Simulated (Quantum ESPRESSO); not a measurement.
# AlN (F-43m): functionals and potentials for phonons, part 2 of 4

How much do the vibrations of AlN (F-43m) move from one level of theory to another?

Quantum ESPRESSO 7.5; DFT LDA, scalar-relativistic, plane waves, PseudoDojo norm-conserving pseudopotentials.

So far. Step 2 (A probe with smearing): A gap of 3.3 eV opens on this mesh, so the crystal is taken as an insulator; the start stands at -4.8 GPa. Step 4 (Ground state): The cell stands at 0.012 GPa, close enough for phonons.

## (5) Zone-centre response

At q = 0 one unit cell holds all displacements; symmetry groups them into irreducible representations that are solved one by one. The response to a field gives ε∞ and the Born charges, which polar modes need.

Contents of ph.in:

```
phonons
 &inputph
    prefix='x',
    outdir='./tmp',
    fildyn='g.dyn',
    tr2_ph=1.0d-18,
    epsil=.true.,
 /
0.000000000000 0.000000000000 0.000000000000
```

Command:

```console
> OMP_NUM_THREADS=1 mpirun -n 4 ph.x -nk 4 -in ph.in > ph.out
```

The log of the run:

```text
[banners, grids, parts of the stress and lines that vanish by symmetry left out]
[banner, memory and clock lines left out]
Program PHONON v.7.5

     ./tmp/x.save/

     IMPORTANT: XC functional enforced from input :
     Exchange-correlation= PW
                           (   1   4   0   0   0   0   0)
     Any further DFT definition will be discarded
     Please, verify this is what you really want

     G-vector sticks info

     Reading collected, re-writing distributed wavefunctions in ./tmp/

     Number and degeneracy of irreps per q-point
       N         xq(1)         xq(2)         xq(3)   N irreps
       1   0.000000000   0.000000000   0.000000000       2
        3   3

     Calculation of q =    0.0000000   0.0000000   0.0000000

     phonons

     bravais-lattice index     =            0
     lattice parameter (alat)  =       5.7899  a.u.
     unit-cell volume          =     137.2472 (a.u.)^3
     number of atoms/cell      =            2
     number of atomic types    =            2
     kinetic-energy cut-off    =      84.0000  Ry
     charge density cut-off    =     336.0000  Ry
     convergence threshold     =      1.0E-18
     beta                      =       0.7000
     number of iterations used =            4
     Exchange-correlation= PW
                           (   1   4   0   0   0   0   0)

     celldm(1)=    5.78992  celldm(2)=    0.00000  celldm(3)=    0.00000
     celldm(4)=    0.00000  celldm(5)=    0.00000  celldm(6)=    0.00000

     crystal axes: (cart. coord. in units of alat)
               a(1) = (  0.0000  0.7071  0.7071 )
               a(2) = (  0.7071  0.0000  0.7071 )
               a(3) = (  0.7071  0.7071  0.0000 )

     reciprocal axes: (cart. coord. in units 2 pi/alat)
               b(1) = ( -0.7071  0.7071  0.7071 )
               b(2) = (  0.7071 -0.7071  0.7071 )
               b(3) = (  0.7071  0.7071 -0.7071 )

     Atoms inside the unit cell:

     Cartesian axes

     site n.  atom      mass           positions (alat units)
        1  Al     26.9815   tau(    1) = (    0.00000    0.00000    0.00000  )
        2  N      14.0070   tau(    2) = (    1.06066    1.06066    1.06066  )

     Computing dynamical matrix for
                    q = (   0.0000000   0.0000000   0.0000000 )

     25 Sym.Ops. (with q -> -q+G )

     G cutoff =  285.3154  (  14211 G-vectors)     FFT grid: ( 36, 36, 36)
     number of k points=    29
                       cart. coord. in units 2pi/alat
        k(    1) = (   0.0000000   0.0000000   0.0000000), wk =   0.0039062
        k(    2) = (   0.0883883   0.0883883  -0.0883883), wk =   0.0312500
        k(    3) = (   0.1767767   0.1767767  -0.1767767), wk =   0.0312500
        [... further k-points left out ...]

     PseudoPot. # 1 for Al read from file:
     ./pseudo/Al.upf
     Pseudo is Norm-conserving + core correction, Zval =  3.0
     Using radial grid of 1854 points,  6 beta functions with:
                l(1) =   0
                l(2) =   0
                l(3) =   1
                l(4) =   1
                l(5) =   2
                l(6) =   2

     PseudoPot. # 2 for N  read from file:
     ./pseudo/N.upf
     Pseudo is Norm-conserving + core correction, Zval =  5.0
     Using radial grid of 1058 points,  4 beta functions with:
                l(1) =   0
                l(2) =   0
                l(3) =   1
                l(4) =   1

     Mode symmetry, T_d (-43m)  point group:

     Electric field:
     Dielectric constant
     Born effective charges as d Force / d E

     Atomic displacements:
     There are    2 irreducible representations

     Representation     1      3 modes -  To be done

     Representation     2      3 modes -  To be done

     Alpha used in Ewald sum =   2.8000

     Electric Fields Calculation

      iter #   1   av.it.:   7.0
      thresh= 1.000E-02 alpha_mix =  0.700 |ddv_scf|^2 =  5.069E-08

      iter #   2   av.it.:  11.9
      thresh= 2.251E-05 alpha_mix =  0.700 |ddv_scf|^2 =  4.247E-10

      iter #   3   av.it.:  12.4
      thresh= 2.061E-06 alpha_mix =  0.700 |ddv_scf|^2 =  3.177E-11

      iter #   4   av.it.:  12.4
      thresh= 5.637E-07 alpha_mix =  0.700 |ddv_scf|^2 =  2.981E-13

      iter #   5   av.it.:  11.4
      thresh= 5.459E-08 alpha_mix =  0.700 |ddv_scf|^2 =  5.108E-16

      iter #   6   av.it.:  12.2
      thresh= 2.260E-09 alpha_mix =  0.700 |ddv_scf|^2 =  3.796E-18

      iter #   7   av.it.:  12.4
      thresh= 1.948E-10 alpha_mix =  0.700 |ddv_scf|^2 =  3.992E-20

     End of electric fields calculation

          Dielectric constant in cartesian axis

          (       4.500022387      -0.000000000      -0.000000000 )
          (      -0.000000000       4.500022387       0.000000000 )
          (      -0.000000000       0.000000000       4.500022387 )

          Effective charges (d Force / dE) in cartesian axis without acoustic sum rule applied (asr)

           atom    1  Al    Mean Z*:        2.52838
      Ex  (        2.52838        0.00000       -0.00000 )
      Ey  (        0.00000        2.52838       -0.00000 )
      Ez  (       -0.00000       -0.00000        2.52838 )
           atom    2  N     Mean Z*:       -2.53146
      Ex  (       -2.53146       -0.00000       -0.00000 )
      Ey  (       -0.00000       -2.53146       -0.00000 )
      Ez  (       -0.00000       -0.00000       -2.53146 )

          Effective charges Sum: Mean:       -0.00309
             -0.00309       -0.00000       -0.00000
             -0.00000       -0.00309       -0.00000
             -0.00000       -0.00000       -0.00309

          Effective charges (d Force / dE) in cartesian axis with asr applied:
           atom    1  Al    Mean Z*:        2.52992
      E*x (        2.52992        0.00000        0.00000 )
      E*y (        0.00000        2.52992        0.00000 )
      E*z (        0.00000        0.00000        2.52992 )
           atom    2  N     Mean Z*:       -2.52992
      E*x (       -2.52992       -0.00000       -0.00000 )
      E*y (       -0.00000       -2.52992       -0.00000 )
      E*z (       -0.00000       -0.00000       -2.52992 )

     Representation #   1 modes #   1   2   3

     Self-consistent Calculation

      iter #   1   av.it.:   8.0
      thresh= 1.000E-02 alpha_mix =  0.700 |ddv_scf|^2 =  5.680E-07

      iter #   2   av.it.:  12.4
      thresh= 7.536E-05 alpha_mix =  0.700 |ddv_scf|^2 =  5.311E-09

      iter #   3   av.it.:  12.6
      thresh= 7.288E-06 alpha_mix =  0.700 |ddv_scf|^2 =  8.188E-11

      iter #   4   av.it.:  12.6
      thresh= 9.049E-07 alpha_mix =  0.700 |ddv_scf|^2 =  7.460E-13

      iter #   5   av.it.:  12.5
      thresh= 8.637E-08 alpha_mix =  0.700 |ddv_scf|^2 =  1.875E-15

      iter #   6   av.it.:  12.3
      thresh= 4.330E-09 alpha_mix =  0.700 |ddv_scf|^2 =  1.870E-17

      iter #   7   av.it.:  12.4
      thresh= 4.325E-10 alpha_mix =  0.700 |ddv_scf|^2 =  2.106E-19

     End of self-consistent calculation

     Convergence has been achieved

     Representation #   2 modes #   4   5   6

     Self-consistent Calculation

      iter #   1   av.it.:   5.8
      thresh= 1.000E-02 alpha_mix =  0.700 |ddv_scf|^2 =  3.420E-09

      iter #   2   av.it.:  12.6
      thresh= 5.848E-06 alpha_mix =  0.700 |ddv_scf|^2 =  2.196E-10

      iter #   3   av.it.:  12.2
      thresh= 1.482E-06 alpha_mix =  0.700 |ddv_scf|^2 =  3.776E-12

      iter #   4   av.it.:  12.4
      thresh= 1.943E-07 alpha_mix =  0.700 |ddv_scf|^2 =  3.224E-14

      iter #   5   av.it.:  12.9
      thresh= 1.796E-08 alpha_mix =  0.700 |ddv_scf|^2 =  1.567E-16

      iter #   6   av.it.:  12.8
      thresh= 1.252E-09 alpha_mix =  0.700 |ddv_scf|^2 =  6.262E-18

      iter #   7   av.it.:  12.5
      thresh= 2.502E-10 alpha_mix =  0.700 |ddv_scf|^2 =  1.898E-20

     End of self-consistent calculation

     Convergence has been achieved

     Number of q in the star =    1
     List of q in the star:
          1   0.000000000   0.000000000   0.000000000

          Dielectric constant in cartesian axis

          (       4.500022387      -0.000000000      -0.000000000 )
          (      -0.000000000       4.500022387       0.000000000 )
          (      -0.000000000       0.000000000       4.500022387 )

          Effective charges (d Force / dE) in cartesian axis without acoustic sum rule applied (asr)

           atom    1  Al    Mean Z*:        2.52838
      Ex  (        2.52838        0.00000       -0.00000 )
      Ey  (        0.00000        2.52838       -0.00000 )
      Ez  (       -0.00000       -0.00000        2.52838 )
           atom    2  N     Mean Z*:       -2.53146
      Ex  (       -2.53146       -0.00000       -0.00000 )
      Ey  (       -0.00000       -2.53146       -0.00000 )
      Ez  (       -0.00000       -0.00000       -2.53146 )

          Effective charges Sum: Mean:       -0.00309
             -0.00309       -0.00000       -0.00000
             -0.00000       -0.00309       -0.00000
             -0.00000       -0.00000       -0.00309

          Effective charges (d Force / dE) in cartesian axis with asr applied:
           atom    1  Al    Mean Z*:        2.52992
      E*x (        2.52992        0.00000        0.00000 )
      E*y (        0.00000        2.52992        0.00000 )
      E*z (        0.00000        0.00000        2.52992 )
           atom    2  N     Mean Z*:       -2.52992
      E*x (       -2.52992       -0.00000       -0.00000 )
      E*y (       -0.00000       -2.52992       -0.00000 )
      E*z (       -0.00000       -0.00000       -2.52992 )

     Diagonalizing the dynamical matrix

     q = (    0.000000000   0.000000000   0.000000000 )

 **************************************************************************
     freq (    1) =      -0.032182 [THz] =      -1.073488 [cm-1]
     freq (    2) =      -0.032182 [THz] =      -1.073488 [cm-1]
     freq (    3) =      -0.032182 [THz] =      -1.073488 [cm-1]
     freq (    4) =      20.071053 [THz] =     669.498255 [cm-1]
     freq (    5) =      20.071053 [THz] =     669.498255 [cm-1]
     freq (    6) =      20.071053 [THz] =     669.498255 [cm-1]
 **************************************************************************

     Mode symmetry, T_d (-43m)  point group:

     freq (   1-   3) =         -1.1  [cm-1]   --> T_2  G_15 P_4   I+R
     freq (   4-   6) =        669.5  [cm-1]   --> T_2  G_15 P_4   I+R
```

Elapsed: 45 s, on 4 MPI ranks of Intel Xeon at 2.70GHz, shared host.

This step gave:

| Quantity | Value |
| --- | --- |
| miss of the charge sum rule | 0.003080 e |
| largest acoustic frequency at the zone centre before the sum rule | -1.07 cm⁻¹ |
| highest optical zone-centre mode (no LO-TO term) | 669.5 cm⁻¹ |
| lowest optical zone-centre mode | 669.5 cm⁻¹ |
| mean high-frequency dielectric constant | 4.5 |
| largest Born charge in size (third of the trace) | 2.531 e |

Born charge (rows field, columns displacement), before the sum rule (e), principal values of the symmetric part by kind of site:

```csv
atom,atoms with these values,low,middle,high,mean
Al1,1,2.53,2.53,2.53,2.53
N2,1,-2.53,-2.53,-2.53,-2.53
```

In full for Al1:

```
2.53 0.00 0.00
0.00 2.53 0.00
0.00 0.00 2.53
```

High-frequency dielectric tensor:

```
4.50 0.00 0.00
0.00 4.50 0.00
0.00 0.00 4.50
```

The acoustic modes at Γ come out as far as 1.1 cm⁻¹ from zero, where they should vanish, a small numerical error; the Born charges miss their sum rule by 0.0031 e, which is good.

## (6) Modes with the sum rule

A rigid shift of the crystal must cost nothing, but grids and finite bases break this; the acoustic sum rule is imposed before the matrix is diagonalised again. With Born charges the intensities follow, and the static dielectric tensor.

Contents of dynmat.in:

```
 &input
    fildyn='g.dyn',
    asr='simple',
    fileig='dynmat.eig',
    lperm=.true.,
 /
```

Command:

```console
> dynmat.x -in dynmat.in > dynmat.out
```

The log of the run:

```text
[banner, memory and clock lines left out]
Program DYNMAT v.7.5

     Reading Dynamical Matrix from file g.dyn
     ...Force constants read
     ...epsilon and Z* read
     A direction for q was not specified:TO-LO splitting will be absent

     Polarizability (A^3 units)
     multiply by 0.461537 for Clausius-Mossotti correction
         5.664582   -0.000000   -0.000000
        -0.000000    5.664582    0.000000
        -0.000000    0.000000    5.664582

     IR activities are in (D/A)^2/amu units

# mode   [cm-1]    [THz]      IR
    1     -0.00   -0.0000    0.0000
    2      0.00    0.0000    0.0000
    3      0.00    0.0000    0.0000
    4    669.50   20.0711   16.0152
    5    669.50   20.0711   16.0152
    6    669.50   20.0711   16.0152

Electronic dielectric permittivity tensor (relative, adimensional)
         4.500022   -0.000000   -0.000000
        -0.000000    4.500022    0.000000
        -0.000000    0.000000    4.500022

 ... with zone-center polar mode contributions
         8.246978   -0.000000    0.000000
        -0.000000    8.246978    0.000000
         0.000000    0.000000    8.246978
```

It took 0.71 s on 1 thread.

This step gave:

```
mean static dielectric constant : 8.247
```

Unit eigenvectors of the mass-weighted matrix after the sum rule; no LO-TO term. Modes at Γ, with each element's share of the kinetic energy:

```
mode  frequency (cm⁻¹)  symmetry  Al %  N %
   1               0.0  acoustic    66   34
   2               0.0  acoustic    66   34
   3               0.0  acoustic    66   34
   4             669.5        T2    34   66
   5             669.5        T2    34   66
   6             669.5        T2    34   66
```

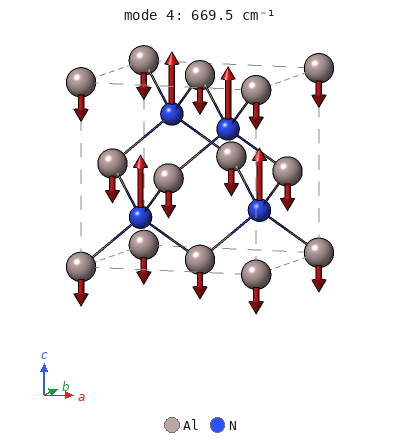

Displacement patterns of mode 4 at Γ; arrows are exaggerated. Bonds to atoms that aren't drawn are left out. Some periodic images of atoms are drawn too.

Degenerate modes summed, no LO-TO term. Lines of the infrared spectrum (strongest = 100):

| position (cm⁻¹) | lines merged | label | IR intensity, relative |
| --- | --- | --- | --- |
| 670 | 3 | T2 | 100 |

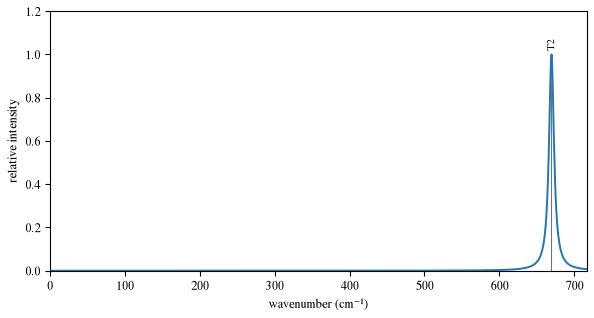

The infrared spectrum, broadened with Lorentzians of width 8 cm⁻¹; bars mark the lines.

Static dielectric tensor (ions relaxed, fixed cell):

```
8.25 0.00 0.00
0.00 8.25 0.00
0.00 0.00 8.25
```

The rule moves no optical mode by more than 0.1 cm⁻¹.

## (7) The LO-TO splitting (1 0 0)

A longitudinal polar mode sets up a macroscopic field that stiffens it; the term hangs on the direction from which q goes to zero.

Contents of dynmat.in:

```
 &input
    fildyn='g.dyn',
    asr='simple',
    fileig='dynmat.eig',
    q(1)=1.0,
    q(2)=0.0,
    q(3)=0.0,
 /
```

Command:

```console
> dynmat.x -in dynmat.in > dynmat.out
```

The log of the run:

```text
[banner, memory and clock lines left out]
Program DYNMAT v.7.5

     Reading Dynamical Matrix from file g.dyn
     ...Force constants read
     ...epsilon and Z* read

     Polarizability (A^3 units)
     multiply by 0.461537 for Clausius-Mossotti correction
         5.664582   -0.000000   -0.000000
        -0.000000    5.664582    0.000000
        -0.000000    0.000000    5.664582

     IR activities are in (D/A)^2/amu units

# mode   [cm-1]    [THz]      IR
    1      0.00    0.0000    0.0000
    2      0.00    0.0000    0.0000
    3      0.00    0.0000    0.0000
    4    669.50   20.0711   16.0152
    5    669.50   20.0711   16.0152
    6    906.34   27.1714   16.0152
```

Run time: 0.71 s. Hardware: 1 thread.

Read from the output:

```yaml
highest_mode_moved_by_the_lo_to_term: 906.3 cm⁻¹
```

Zone-centre frequencies as printed; negative means imaginary. Modes:

| mode | frequency (cm⁻¹) |
| --- | --- |
| 1 | 0 |
| 2 | 0 |
| 3 | 0 |
| 4 | 669.5 |
| 5 | 669.5 |
| 6 | 906.3 |

The field moves one mode, from 670 to 906 cm⁻¹; the others stay.

## (8) Relaxation, PBE, PseudoDojo NC

Each level has its own equilibrium cell, and frequencies belong to that cell.

The potential files change with the level, under the same file names as before.

This step: DFT PBE, scalar-relativistic, plane waves, PseudoDojo norm-conserving pseudopotentials (Quantum ESPRESSO 7.5).

Contents of relax.in:

```
 &control
    calculation='vc-relax',
    prefix='x',
    outdir='./tmp',
    pseudo_dir='./pseudo',
    tprnfor=.true.,
    tstress=.true.,
    forc_conv_thr=2.0d-05,
    etot_conv_thr=1.0d-07,
    nstep=40,
 /
 &system
    ibrav=0,
    nat=2,
    ntyp=2,
    ecutwfc=101,
    occupations='fixed',
    nbnd=6,
 /
 &electrons
    conv_thr=1.0d-11,
    mixing_beta=0.7,
    electron_maxstep=100,
 /
 &ions
 /
 &cell
    press_conv_thr=0.2,
 /
ATOMIC_SPECIES
 Al     26.9815  Al.upf
 N      14.0070  N.upf
CELL_PARAMETERS angstrom
     0.000000000    2.166501354    2.166501354
     2.166501354    0.000000000    2.166501354
     2.166501354    2.166501354    0.000000000
ATOMIC_POSITIONS crystal
 Al     0.000000000   0.000000000   0.000000000
 N      0.750000000   0.750000000   0.750000000
K_POINTS automatic
 8 8 8 0 0 0
```

Command:

```console
> OMP_NUM_THREADS=1 mpirun -n 4 pw.x -nk 4 -in relax.in > relax.out
```

The log of the run:

```text
[banners, grids, parts of the stress and lines that vanish by symmetry left out]
[banner, memory and clock lines left out]
Program PWSCF v.7.5

[...]
kinetic-energy cutoff     =     101.0000  Ry
     charge density cutoff     =     404.0000  Ry
     scf convergence threshold =      1.0E-11
[...]
energy convergence thresh.=      1.0E-07
     force convergence thresh. =      2.0E-05
     press convergence thresh. =      2.0E-01
     Exchange-correlation= PBE
                           (   1   4   3   4   0   0   0)
[...]
24 Sym. Ops. (no inversion) found
[...]
number of k points=    29
[...]
End of self-consistent calculation
[...]
highest occupied, lowest unoccupied level (ev):     7.2101   10.5469
!    total energy              =     -25.58365461 Ry
[...]
convergence has been achieved in  13 iterations
[...]
charge density cutoff     =     404.0000  Ry
     scf convergence threshold =      1.0E-13
[...]
press convergence thresh. =      2.0E-01
     Exchange-correlation= PBE
                           (   1   4   3   4   0   0   0)
[...]
24 Sym. Ops. (no inversion) found
[...]
number of k points=    29
[...]
c_bands:  1 eigenvalues not converged
     c_bands:  1 eigenvalues not converged
[...]
End of self-consistent calculation
[...]
highest occupied, lowest unoccupied level (ev):     6.7288   10.0411
!    total energy              =     -25.58574524 Ry
[...]
convergence has been achieved in  16 iterations
[...]
atom    1 type  1   force =    -0.00000000    0.00000000   -0.00000000
     atom    2 type  2   force =    -0.00000000    0.00000000    0.00000000
     Total force =     0.000000     Total SCF correction =     0.000000
[...]
total   stress  (Ry/bohr**3)                   (kbar)     P=       -0.04
[...]
XML data file, charge density, pseudopotentials, collected wavefunctions
```

It took 20 s on 4 MPI ranks.

Step by step:

| step | energy less that of the first step (eV) | largest force (eV/Å) | pressure (GPa) | volume (Å³) |
| --- | --- | --- | --- | --- |
| 1 | 0.0000 | 0.0000 | 9.78 | 20.34 |
| 2 | -0.0282 | 0.0000 | -0.60 | 21.37 |
| 3 | -0.0283 | 0.0000 | -0.04 | 21.31 |
| 4 | -0.0283 | 0.0000 | 0.00 | 21.30 |
| 5 | -0.0284 | 0.0000 | 0.00 | 21.30 |

```csv
"conventional cell, symmetrised",before,after,change
a (Å),4.333,4.400,+1.6 %
b (Å),4.333,4.400,+1.6 %
c (Å),4.333,4.400,+1.6 %
volume (Å³/atom),10.17,10.65,+4.7 %
```

The relaxed structure:

```cif
data_structure
_symmetry_space_group_name_H-M 'P 1'
_symmetry_Int_Tables_number 1
_cell_length_a 3.1115
_cell_length_b 3.1115
_cell_length_c 3.1115
_cell_angle_alpha 60.000
_cell_angle_beta 60.000
_cell_angle_gamma 60.000
_cell_volume 21.30
loop_
_atom_site_label
_atom_site_type_symbol
_atom_site_fract_x
_atom_site_fract_y
_atom_site_fract_z
_atom_site_occupancy
Al1 Al 0.00000 0.00000 0.00000 1
N2 N 0.75000 0.75000 0.75000 1
```

This step gave:

```
volume per atom   : 10.65 Å³
pressure          : -0.004 GPa
gap on the k-mesh : 3.312 eV
```

The volume changes by +4.7 % from the cell with which this run began.

(Part 2 of 4 ends here.)

[Host names and launcher messages were left out of these logs when they were recorded.]

[Logs are printed without paths, hosts, clocks, repeated set-up lines and the standing remarks that a program may print on its own settings, such as how far it seeks lower states.]

[Hosts, paths, dates, database ids (printed as entryN), source tags and the programs' standing remarks are cut or masked in the printed files.]
